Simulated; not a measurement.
# MgSe: projected density of states

MgSe (space group Fm3̄m, No. 225); a = 5.451 Å. Calculated with the r²SCAN functional (a plane-wave cutoff of 500 eV and 10 × 10 × 10 k-points); the density of states was taken on 16 × 16 × 16 k-points. Zero is the top of the valence band. Much of the empty weight without a curve is what the projection leaves unassigned; the run counts them as Mg 3p, though other empty shells have a part in them.

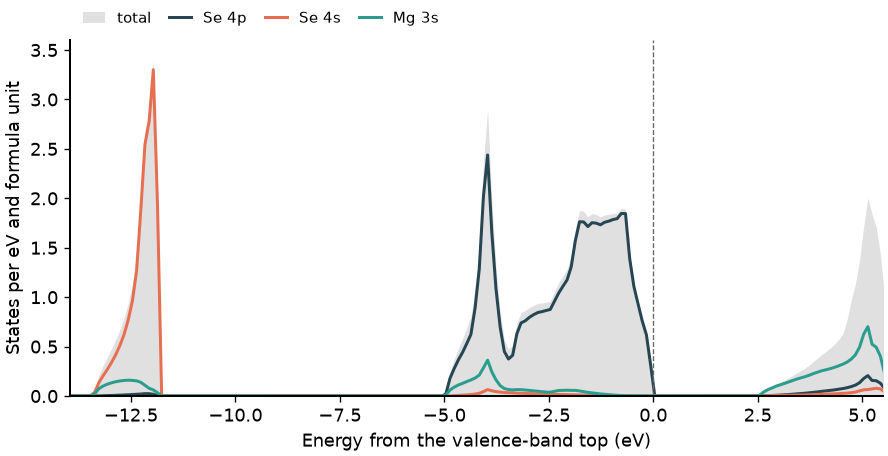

At the top of the valence band, within 1 eV of its edge, the states are almost purely Se 4p (97 %). The gap is 2.5 eV wide. Two groups of filled states stand apart in the plot, 6.9 eV from each other: 6 electrons per formula unit between −5.0 and 0.0 eV (Se 4p leads) and 2 electrons per formula unit between −13.4 and −11.9 eV (Se 4s leads). The tallest filled peak in the plot stands near −12.0 eV and is nearly all Se 4s (96 %).

r²SCAN as a rule gives too small a gap.

The run (SCF, bands and DOS, r2SCAN, MgSe, 2 atoms, k-mesh 10×10×10, cutoff 500 eV, dense mesh 16×16×16) took 8.4 s on 2 threads of Arm Neoverse V1, shared host.
